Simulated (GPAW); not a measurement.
# Core-hole calculation of the B K edge in YB2 (P6/mmm), part 3 of 3

What does one-electron theory with a core hole give for the B K edge of YB2 (P6/mmm)?

GPAW 26.7.0; X-ray absorption from dipole matrix elements to empty bands, plane-wave PAW LDA.

So far. Step 6 (Spectrum with FCH, B atom 2): Against the first run the r.m.s. difference is 4 %. The highest intensity below 16 eV goes from 6.7 eV (2.14) to 6.9 eV (2.13). Step 7 (Spectrum with HCH, B atom 2): The scaled spectrum changes by 28 % r.m.s. A shift of +1.2 eV leaves 16 %. Another feature, at 10.8 eV (1.88), becomes the highest below 16 eV; the one at 6.7 eV (2.14) is now at 7.4 eV (1.81).

### Step 8. Cell without a hole, the energy reference

Level of this step: plane-wave PAW DFT, LDA, self-consistent field (GPAW).

The cell and mesh change for the next run, so it gets a reference energy of its own.

Contents of scf.py:

```python
import numpy as np
from ase import Atoms
from ase.parallel import parprint, paropen
from gpaw import GPAW, PW, FermiDirac, Mixer, MixerDif, setup_paths
from gpaw.test import gen
setup_paths.insert(0, '.')
gen('B', name='nch1s', xcname='LDA', corehole=(1, 0, 0), write_xml=True)
from gpaw.mpi import world
world.barrier()

atoms = Atoms('YB2',
    cell=[[3.3042, 0, 0],
     [-1.6521, 2.86152114, 0],
     [0, 0, 3.8465]],
    scaled_positions=[[0, 0, 0],
     [0.66666667, 0.33333333, 0.5],
     [0.33333333, 0.66666667, 0.5]],
    pbc=True)
atoms.calc = calc = GPAW(legacy_gpaw=True, mode=PW(430, force_complex_dtype=True), xc='LDA', setups={1: 'nch1s'},
    kpts={'size': (9, 9, 6), 'gamma': True}, occupations=FermiDirac(0.1),
    charge=0, mixer=Mixer(0.1, 5, 50), maxiter=150,
    convergence={'density': 0.0001, 'eigenstates': 1e-6}, txt='scf.txt')
energy = atoms.get_potential_energy() + calc.get_reference_energy()
ef = calc.get_fermi_level()
out = dict(energy=energy, fermi=ef, forces=atoms.get_forces().tolist())
parprint(f'all-electron energy {energy:.4f} eV, Fermi level {ef:.4f} eV')
ev = np.array([[calc.get_eigenvalues(k, s) for k in range(len(calc.get_ibz_k_points()))] for s in range(calc.get_number_of_spins())])
out['homo'], out['lumo'], out['counts'] = ev[ev < ef].max(), ev[ev > ef].min(), sorted(set((ev < ef).sum((0, 2)).tolist()))
out['filled'] = (ev[:, 0] < ef).sum(1).tolist()
import json
with paropen('out.json', 'w') as f:
    json.dump(out, f)
```

The run is started by

```bash
> OMP_NUM_THREADS=1 mpirun -n 4 gpaw python scf.py
```

Numbers of over 12 decimals in the logs are rounded to 6 here.

The program printed:

```text
Input parameters:
  convergence: {density: 0.0001,
                eigenstates: 1e-06}
  kpts: {gamma: True,
         size: (9, 9, 6)}
  maxiter: 150
  mixer: {backend: pulay,
          beta: 0.1,
          method: separate,
          nmaxold: 5,
          weight: 50}
  mode: {ecut: 430.0,
         force_complex_dtype: True,
         name: pw}
  occupations: {fixmagmom: False,
                name: fermi-dirac,
[...]
--------------------------------
2s(2) :    -0.344821     1.005361
*s    :     0.655179
2p(1) :    -0.136481     0.982498
*p    :     0.863519
*d    :     0.000000
--------------------------------

Diagonalizing with gridspacing h=0.050

state   all-electron     PAW
-------------------------------
2s:      -0.344821    -0.345234
2p:      -0.136481    -0.136840
*d:                    0.041809
*f:                    0.072211
-------------------------------
all-electron energy -93335.1504 eV, Fermi level 8.7462 eV
[key lines of the parts left out:]
Converged after 11 iterations.
Dipole moment: (0.000000, -0.000000, -0.000000) |e|*Ang
Free energy:    -22.051194
Fermi level: 8.74616
```

The job ended after 4.7 s (4 MPI ranks of Intel Xeon Platinum 8375C at 2.90GHz (Ice Lake), shared host; peak memory 0.18 GiB; 18 s of CPU time).

### Step 9. Spectrum with XCH, B atom 2

A smaller cell brings the holes closer; here they are 3.3 Å apart.

Changed against the first core-hole run: supercell atoms from 18 to 3; the field's mesh follows (5×5×3 to 9×9×6).

Contents of xas.py:

```python
import numpy as np
from ase import Atoms
from ase.parallel import parprint, paropen
from gpaw import GPAW, PW, FermiDirac, Mixer, MixerDif, setup_paths
from gpaw.test import gen
setup_paths.insert(0, '.')
gen('B', name='fch1s', xcname='LDA', corehole=(1, 0, 1), write_xml=True)
from gpaw.mpi import world
world.barrier()

atoms = Atoms('YB2',
    cell=[[3.3042, 0, 0],
     [-1.6521, 2.86152114, 0],
     [0, 0, 3.8465]],
    scaled_positions=[[0, 0, 0],
     [0.66666667, 0.33333333, 0.5],
     [0.33333333, 0.66666667, 0.5]],
    pbc=True)
atoms.calc = calc = GPAW(legacy_gpaw=True, mode=PW(430, force_complex_dtype=True), xc='LDA', setups={1: 'fch1s'},
    kpts={'size': (9, 9, 6), 'gamma': True}, occupations=FermiDirac(0.1),
    charge=-1, mixer=Mixer(0.1, 5, 50), maxiter=150,
    convergence={'density': 0.0001, 'eigenstates': 1e-6}, txt='scf.txt')
energy = atoms.get_potential_energy() + calc.get_reference_energy()
ef = calc.get_fermi_level()
out = dict(energy=energy, fermi=ef, forces=atoms.get_forces().tolist())
parprint(f'all-electron energy {energy:.4f} eV, Fermi level {ef:.4f} eV')
ev = np.array([[calc.get_eigenvalues(k, s) for k in range(len(calc.get_ibz_k_points()))] for s in range(calc.get_number_of_spins())])
out['homo'], out['lumo'], out['counts'] = ev[ev < ef].max(), ev[ev > ef].min(), sorted(set((ev < ef).sum((0, 2)).tolist()))
out['filled'] = (ev[:, 0] < ef).sum(1).tolist()

from ase.units import Ha
from gpaw.xas import dipole_matrix_elements
nb = int(calc.get_number_of_electrons() / 2) + 30
top = nb
nscf = calc.fixed_density(kpts={'size': (11, 11, 8), 'gamma': True},
    convergence={'eigenstates': 1.0}, txt='nscf.txt')
nscf.diagonalize_full_hamiltonian(nbands=nb)
cell = atoms.cell.array
ops = [cell.T @ U.T @ np.linalg.inv(cell.T) for U in nscf.wfs.kd.symmetry.op_scc]
E = np.arange(-6, 34, 0.1)
fwhm = np.interp(E, [4, 25], [0.9, 3.5])
Y, X, zero, highest = 0, 0, 1e9, 1e9
for spin in range(nscf.get_number_of_spins()):
    wfs = nscf.wfs
    mine = wfs.bd.get_slice()  # this rank's bands
    A = dipole_matrix_elements(wfs.setups[1])
    eps = np.zeros((wfs.kd.nibzkpts, nb))
    d = np.zeros((3, A.shape[1], wfs.kd.nibzkpts, nb), complex)
    for kpt in wfs.kpt_u:
        if kpt.s == spin and 1 in kpt.P_ani:
            eps[kpt.k, mine] = kpt.eps_n * Ha
            d[:, :, kpt.k, mine] = (kpt.weight * wfs.nspins / 2) ** 0.5 * np.inner(A, kpt.P_ani[1])
    world.sum(eps)
    world.sum(d)
    T = np.einsum('amkn,bmkn->abkn', d, d.conj()).real
    T = sum(np.einsum('ai,ijkn,bj->abkn', R, T, R) for R in ops) / len(ops)
    empty = eps > ef
    zero, highest = min(zero, eps[empty].min()), min(highest, eps[:, top - 1].min())
    lines = [(eps, T, empty)] if spin == 0 else lines + [(eps, T, empty)]
for eps, T, empty in lines:
    f = np.einsum('aakn->akn', T).reshape(3, -1)
    x = eps.ravel() - zero
    w = np.interp(x, E, fwhm) / 2.35482
    g = np.exp(-0.5 * ((E[:, None] - x) / w) ** 2) / (w * (2 * np.pi) ** 0.5)
    Y = Y + (f * empty.ravel()) @ g.T
    X = X + (f * ~empty.ravel()) @ g.T
out.update(E=E.round(2).tolist(), xas=Y.tolist(), xes=X.tolist(), zero=zero, valid=highest - zero, nk=len(eps), nb=nb)
for i in range(0, len(E), 10):
    parprint(f'{E[i]:7.2f}', *(f'{v:10.3e}' for v in Y[:, i]))
import json
with paropen('out.json', 'w') as f:
    json.dump(out, f)
```

The run is started by

```bash
> OMP_NUM_THREADS=1 mpirun -n 4 gpaw python xas.py
```

The program printed:

```text
Input parameters:
  charge: -1
  convergence: {density: 0.0001,
                eigenstates: 1e-06}
  kpts: {gamma: True,
         size: (9, 9, 6)}
  maxiter: 150
  mixer: {backend: pulay,
          beta: 0.1,
          method: separate,
          nmaxold: 5,
          weight: 50}
  mode: {ecut: 430.0,
         force_complex_dtype: True,
         name: pw}
  occupations: {fixmagmom: False,
[...]
*p    :     0.346334
*d    :     0.000000
--------------------------------

Diagonalizing with gridspacing h=0.050

state   all-electron     PAW
-------------------------------
2s:      -0.864526    -0.865247
2p:      -0.653666    -0.654690
*d:                   -0.075592
*f:                   -0.015154
-------------------------------
all-electron energy -93144.7169 eV, Fermi level 10.2652 eV
[...]
32.00  2.747e-04  2.747e-04  2.923e-04
  33.00  2.858e-04  2.858e-04  2.758e-04
[key lines of the parts left out:]
Converged after 16 iterations.
Dipole moment: (-0.199548, 0.115209, 0.000000) |e|*Ang
Free energy:    -36.461924
Fermi level: 10.26519
```

The job ended after 19 s (4 MPI ranks; peak memory 0.26 GiB).

These settings depart from the first run's and aren't meant as converged.

Against the first run the r.m.s. difference is 33 %. Another feature, at 9.2 eV (2.24), becomes the highest below 16 eV; the one at 6.7 eV (2.14) is now at 6.0 eV (2.15).

| E (eV) | first run | this run |
| --- | --- | --- |
| -2.0 | 0.00 | 0.00 |
| -0.5 | 0.03 | 0.05 |
| 1.0 | 0.22 | 0.80 |
| 2.5 | 0.98 | 1.18 |
| 4.0 | 0.98 | 1.36 |
| 5.5 | 1.69 | 2.05 |
| 7.0 | 2.08 | 1.66 |
| 8.5 | 1.68 | 1.99 |
| 10.0 | 1.68 | 1.72 |
| 11.5 | 1.17 | 0.38 |
| 13.0 | 0.87 | 0.38 |
| 14.5 | 0.67 | 0.43 |
| 16.0 | 0.53 | 0.39 |
| 17.5 | 0.38 | 0.39 |
| 19.0 | 0.37 | 0.50 |
| 20.5 | 0.48 | 0.76 |
| 22.0 | 0.68 | 0.86 |
| 23.5 | 0.76 | 0.65 |
| 25.0 | 0.64 | 0.44 |
| 26.5 | 0.48 | 0.41 |
| 28.0 | 0.44 | 0.44 |
| 29.5 | 0.49 | 0.46 |
| 31.0 | 0.50 | 0.51 |

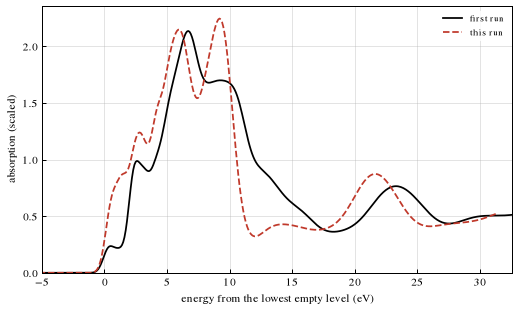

This run beside the first core-hole run.

### Step 10. With and without the hole

Both curves are counted from their own zero, so only the shift of weight within the empty states shows.

| E (eV) | no hole | XCH |
| --- | --- | --- |
| -2.0 | 0.00 | 0.00 |
| -1.0 | 0.00 | 0.00 |
| 0.0 | 0.21 | 0.16 |
| 1.0 | 0.19 | 0.22 |
| 2.0 | 0.24 | 0.65 |
| 3.0 | 0.60 | 0.95 |
| 4.0 | 0.52 | 0.98 |
| 5.0 | 0.61 | 1.44 |
| 6.0 | 0.76 | 1.93 |
| 7.0 | 1.14 | 2.08 |
| 8.0 | 1.42 | 1.70 |
| 9.0 | 1.43 | 1.70 |
| 10.0 | 1.44 | 1.68 |
| 11.0 | 1.75 | 1.40 |
| 12.0 | 1.85 | 1.00 |
| 13.0 | 1.58 | 0.87 |
| 14.0 | 1.43 | 0.73 |
| 15.0 | 1.37 | 0.62 |
| 16.0 | 1.20 | 0.53 |
| 17.0 | 0.88 | 0.42 |
| 18.0 | 0.62 | 0.37 |
| 19.0 | 0.50 | 0.37 |
| 20.0 | 0.47 | 0.43 |
| 21.0 | 0.52 | 0.54 |
| 22.0 | 0.64 | 0.68 |
| 23.0 | 0.78 | 0.76 |
| 24.0 | 0.88 | 0.74 |
| 25.0 | 0.88 | 0.64 |
| 26.0 | 0.79 | 0.52 |
| 27.0 | 0.67 | 0.45 |
| 28.0 | 0.61 | 0.44 |
| 29.0 | 0.61 | 0.47 |
| 30.0 | 0.63 | 0.50 |
| 31.0 | 0.61 | 0.50 |
| 32.0 | 0.58 | 0.51 |

With each curve scaled to its own mean, the area from −2 to 6 eV with the hole is 5.3 against 2.7, and the centre of weight from −1 to 20 eV moves by -2.1 eV: the hole pulls the absorber's empty states down.

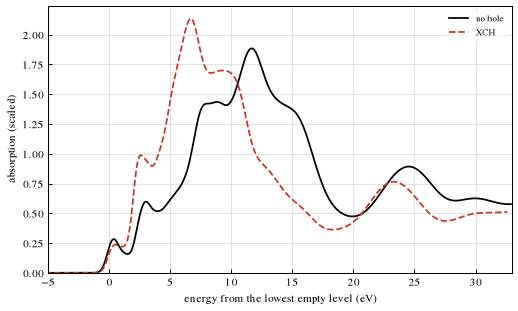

The B K edge with and without the core hole, each from its own zero; the highest intensity below 16 eV lies at 6.7 eV with the hole.

### Step 11. What came out

| Property | Result |
| --- | --- |
| absorber and edge | B K, atom 2 of the ground-state input (counted from 1) |
| surroundings | 3 B at 1.91 Å (trigonal planar, site symmetry -6m2) |
| highest intensity below 16 eV | 6.7 eV above the zero, height 2.14 |
| photon energy of the zero, with the added terms | 184.4 eV (raw 189.9 eV; LDA puts this hole about 2 eV below PBE, itself good to a few eV) |

In words: The B K edge of atom 2, with 3 B at 1.91 Å (trigonal planar, site symmetry -6m2), has its highest intensity of the first 16 eV at 6.7 eV above the zero, near 191 eV in photon energy (LDA puts this hole about 2 eV below PBE, itself good to a few eV), 2.1 times the mean level of the first 20 eV (Gaussian full width 0.9 eV up to 4 eV, rising linearly to 3.5 eV at 25 eV). With each curve scaled to its own mean, the area from −2 to 6 eV with the hole is 5.3 against 2.7, and the centre of weight from −1 to 20 eV moves by -2.1 eV: the hole pulls the absorber's empty states down. Changing the core hole to FCH alters the shape by 4 % r.m.s., so the result is insensitive to this choice. Changing the core hole from full to half alters the shape by 28 % r.m.s., so the choice matters here. A cell with holes 3.3 Å apart changes the curve by 33 % r.m.s. (21 % after the best shift). At the B K edge of atom 2 polarisation matters most near 9.6 eV, where the curves differ by 1.5 on this scale. The holes are only 5.7 Å apart, so the shape is probably not converged with cell size; no larger cell was run here. The structure is a published determination, not relaxed.

[Banner, clock and machine lines of the logs are left out without a mark of their own.]

[Logs are printed without paths, hosts, clocks, repeated set-up lines and the standing remarks that a program may print on its own settings, such as how far it seeks lower states.]

[Hosts, paths, dates, database ids (printed as entryN), source tags and the programs' standing remarks are cut or masked in the printed files.]

[Lists of maxima count a maximum above −3 eV only where it reaches 4 % of the highest in the window and stands out from its surroundings by 2 % of it (1.5 % where it reaches 55 %); shoulders and weaker maxima are passed over, and of the rest the first, up to two pre-edge ones and the few strongest are named.]
